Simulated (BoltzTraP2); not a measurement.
# CuCl: Seebeck coefficient across the gap

CuCl (space group F4̄3m, No. 216), a = 5.208 Å. Bands from the unnamed code with LDA, interpolated and summed by BoltzTraP2 with a constant relaxation time.

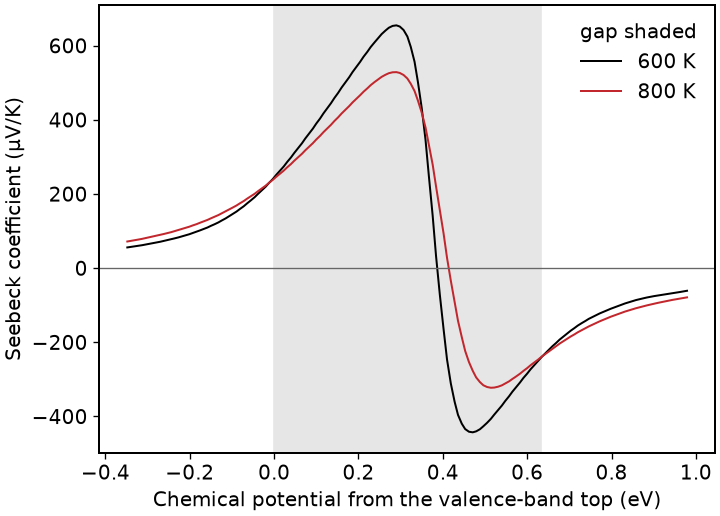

At 600 K S reaches 655 µV/K on the hole side of the gap and −443 µV/K on the electron side. It passes through zero at 0.39 eV, where the parts of holes and electrons cancel. The rule of Goldsmid and Sharp, E_g ≈ 2e|S|T at the largest |S|, gives 0.79 eV; the gap of these bands is 0.63 eV. The rule is rough where one side conducts better than the other, as here. The gap of these bands, 0.63 eV, lies far below the measured one of about 3.4 eV, and all the peaks hang on the gap.

Values given without a source come from calculations.

Wall times in the study that this comes from, which may hold more runs than are used here (LDA, CuCl, 2 atoms), all on 2 threads of Arm Neoverse V2, shared host:

| program | run | k-mesh | cutoff | dense mesh | wall time |
| --- | --- | --- | --- | --- | --- |
| unnamed code | cell relaxation | 9×9×9 | 420 eV | – | 14 s |
| unnamed code | SCF, dense-mesh levels and bands, from a saved state | 9×9×9 | 420 eV | 14×14×14 | 9.8 s |
| BoltzTraP2 | BoltzTraP2 interpolation and integration | – | – | 14×14×14 | 4.7 s |
